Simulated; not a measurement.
# Spin waves in AlFe₃

AlFe₃ in the cubic space group Pm3̄m, a = 3.639 Å. Magnons computed with PBEsol, from exchange couplings between the atomic moments.

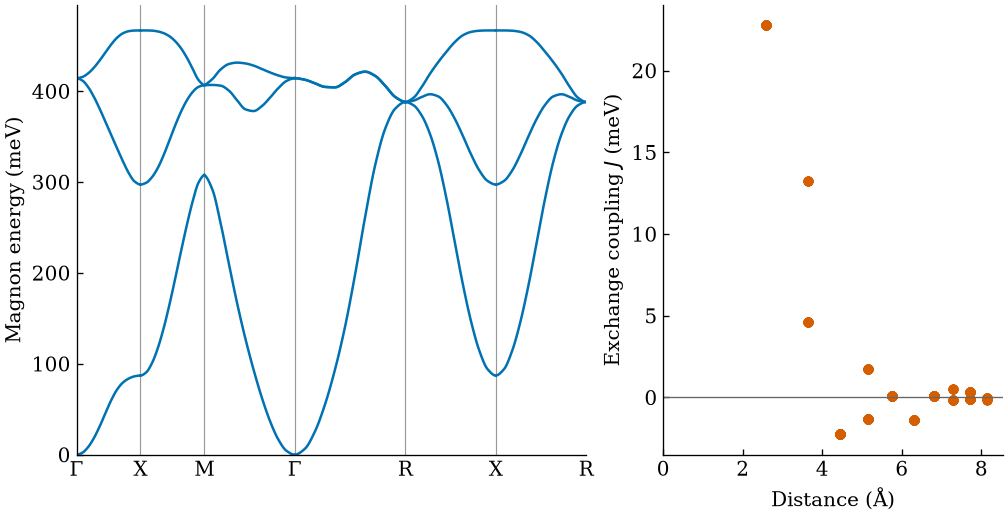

The order computed is ferromagnetic, with moments of 2.31 μB on Fe. It is the lowest of the few orders that were tried for this material, which needn't be the order found in nature. Three branches, one for each magnetic atom of the cell, reach up to 466.9 meV, at X. From Γ towards X the lowest branch starts as the square of the wavevector, as it should in a ferromagnet; the stiffness in that direction is about 350 meV Å². The right-hand panel shows the strongest couplings. The largest, 22.8 meV between Fe atoms 2.57 Å apart, favours parallel moments. Energies are minus the sum of J e·e′ over all pairs, each counted twice, with unit vectors e. The calculation is adiabatic: no gap from magnetic anisotropy, and no damping, which in a metal can wash out the upper branches.

The structure is taken as given: this run doesn't tell whether it is the form that the compound takes at room conditions.

Cost of the run (SCF, exchange couplings and bands, from a saved state, PBEsol, spin-polarised, AlFe3, 4 atoms, k-mesh 12×12×12, cutoff 420 eV): 14 min of wall time on 4 threads of Arm Neoverse V1, shared host. The earlier runs whose files it reads are not counted.
